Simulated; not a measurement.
# Single-point calculation of Te$_{3}$ (charge +1)

System: Te$_{3}$, charge +1, multiplicity 4.
Method: UHF-CCSD(T), frozen core/def2-SVP.

The geometry comes from this level: r2SCAN-D4/def2-SVP.

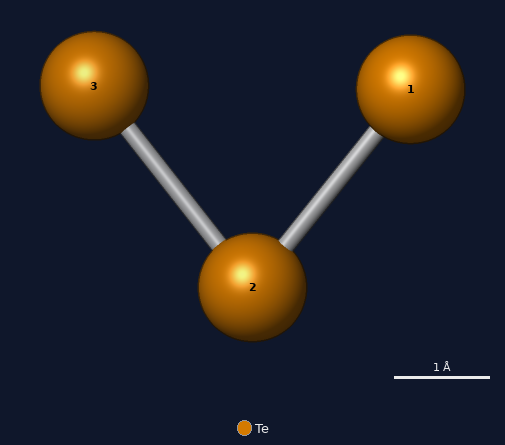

Fig. 1: The structure (ball-and-stick view, seen at a tilt; atoms are numbered from 1 in the order of the input).

Summary

| quantity | value |
| --- | --- |
| outcome | converged |
| total energy | −21799.4983 eV |
| mean-field energy | −21790.0569 eV |
| CCSD correlation | −9.0398 eV |
| (T) correction | −0.4017 eV |
| T1 diagnostic | 0.021 |
| ⟨S²⟩ | 3.804 |
| SCF solution under orbital rotations | stable |
| HOMO (either spin) | −13.25 eV |
| LUMO (either spin) | −5.75 eV |
| hardware | 4 threads of Arm Neoverse V1, 23 GiB of memory available, shared host |
| wall time | 6.5 s (CPU time 23 s) |
| peak memory | 0.5 GiB |

Input file
```yaml
crystal:
  periodic: [false, false, false]
  atoms:
    - {symbol: Te, position_ang: [1.804035, -0.298652, 0.160351]}
    - {symbol: Te, position_ang: [-0.736772, -1.193230, -0.091931]}
    - {symbol: Te, position_ang: [-1.067272, 1.491883, -0.068420]}
basis:
  gaussian: {orbitals: def2-SVP, initial_orbitals: start.molden}
total_charge: 1
magnetization: {spin_polarized: true, initial_magnetization: 3}
correlation: {method: ccsd_t}
scf: {omitted_lower_state_checks: [starts, cluster_reference]}
output: {orbitals: {seedname: orbitals}}
```

Launched with:
```bash
dft run in.yaml --threads 4 --pin off --events-out ev --progress --plain --max-ram 3916MiB
```

Output
```
Functional definition: HF
  name "HF"
  cite "Fock, Z. Phys. 61, 126 (1930) doi:10.1007/BF01340294"
  parent pbe
  exchange = exact_x
  correlation = 0
these checks for a lower state are left out or cut short: starts, cluster_reference
999 factors; integrals over basis functions are off by at most 1.7e-4 eV
mean field evaluation 1: about -21788.9628 eV, gradient 2.8e1 eV
mean field evaluation 2: about -21789.7045 eV, gradient 1.2e0 eV
mean field evaluation 4: about -21790.0452 eV, gradient 9.9e-1 eV
mean field evaluation 8: about -21790.0569 eV, gradient 5.7e-4 eV
mean field -21790.05686377 eV, -800.7698199127 hartree, gradient 2.5e-6 eV, S^2 3.803874; 0 other end points of the search recorded, 0 dependent functions left out
12 core orbitals not correlated: weight in the atoms' cores, before any rotation towards them, 1.000 or more for the frozen orbitals, at most 0.000 for the correlated occupied ones
reference -21790.05686377 eV, -800.7698199127 hartree; 25, 22 occupied and 41, 44 virtual orbitals, 999 factors
second order -8.32330977 eV of doubles, -0.00000000 eV of singles
cycle   1  -8.64895828 eV  change   -3.3e-1 eV  update   1.1e-1
cycle   2  -8.95512693 eV  change   -3.1e-1 eV  update   3.9e-2
cycle   3  -9.03025312 eV  change   -7.5e-2 eV  update   2.9e-2
cycle   4  -9.03375709 eV  change   -3.5e-3 eV  update   1.6e-2
cycle   5  -9.03950568 eV  change   -5.7e-3 eV  update   6.7e-3
cycle   6  -9.03961216 eV  change   -1.1e-4 eV  update   2.0e-3
cycle   7  -9.03965566 eV  change   -4.4e-5 eV  update   7.2e-4
cycle   8  -9.03987254 eV  change   -2.2e-4 eV  update   3.1e-4
cycle   9  -9.03976242 eV  change    1.1e-4 eV  update   1.7e-4
cycle  10  -9.03977960 eV  change   -1.7e-5 eV  update   8.4e-5
cycle  11  -9.03980276 eV  change   -2.3e-5 eV  update   4.8e-5
```

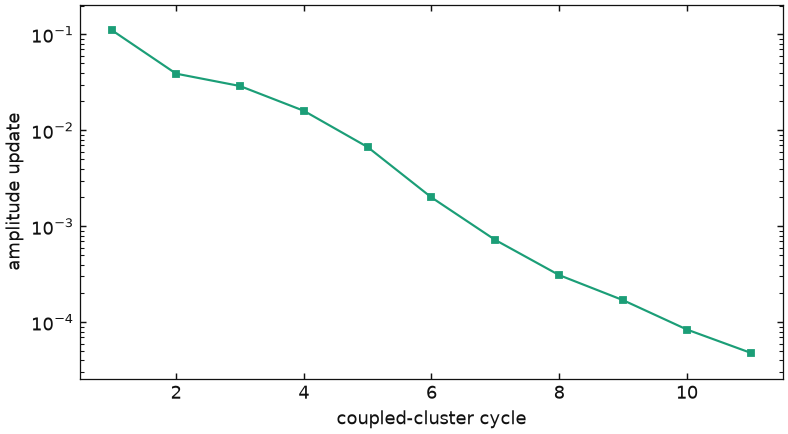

Fig. 2: Convergence of the coupled-cluster equations: amplitude update against the coupled-cluster cycle. The residual falls at every step.

```
perturbative correction -0.40167452 eV, -0.0147612664 hartree
Total energy: -21799.49834106 eV, -801.1167878032 hartree
Checks for a lower state left out: starts, cluster_reference
```

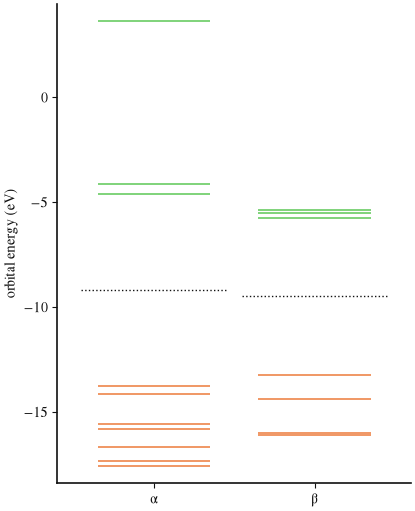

Fig. 3: Orbital energies near the frontier for α and β spins; the dotted line parts filled from empty levels, and levels within 0.02 eV of each other stand side by side. α: highest filled −13.77 eV, lowest empty −4.60 eV, 9.17 eV apart; β: highest filled −13.25 eV, lowest empty −5.75 eV, 7.50 eV apart.
